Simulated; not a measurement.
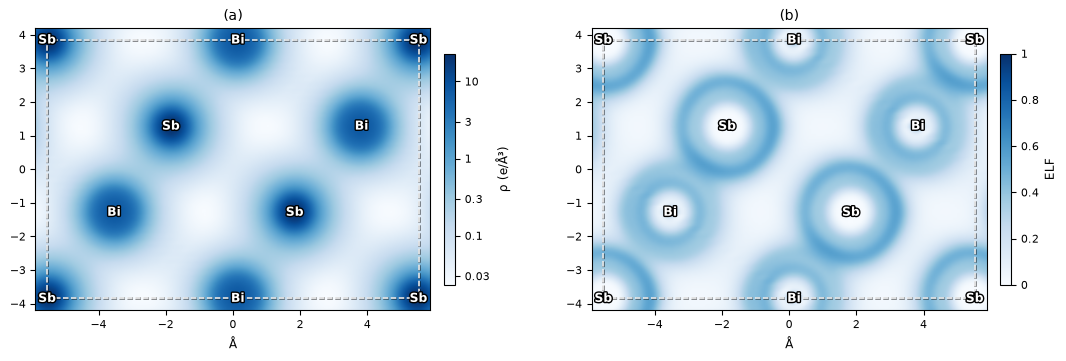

BiSb. (a) valence pseudo-density; (b) ELF on the (110) plane of the conventional cell.

Space group R3m; a structure from a database of computed crystals, not necessarily the ambient phase; changed on purpose from its base cell (shift of Sb1 along [0 0 1], its symmetry partners moved alike: +0.167 A in the relaxed cell; c/a of the conventional cell at fixed volume 2.4894); not relaxed (largest force 0.4 eV/Å).

Level of theory: DFT LDA, scalar-relativistic, plane waves, PAW.

Describe what can be read from this map.

- The section cuts through Sb and Bi sites.
- Bi–Sb (3.08 Å): ρ is about 0.27 e/Å³ halfway; the ELF is about 0.50 at the midpoint.
- Bi–Sb (3.24 Å): ρ is about 0.2 e/Å³ halfway; the ELF is about 0.40 at the midpoint.
- Between the atoms the lowest density in this plane is 0.02 e/Å³.
- The features right at Bi lie inside the PAW spheres, where the map follows smoothed inner orbitals and isn't to be read closely.

Timing: the LDA single point behind this (2 atoms in its input) needed 17 s of wall time on one thread of Arm Neoverse V1, with a peak memory of 0.38 GiB. The host was shared, so the time is rough. The program was a development build.
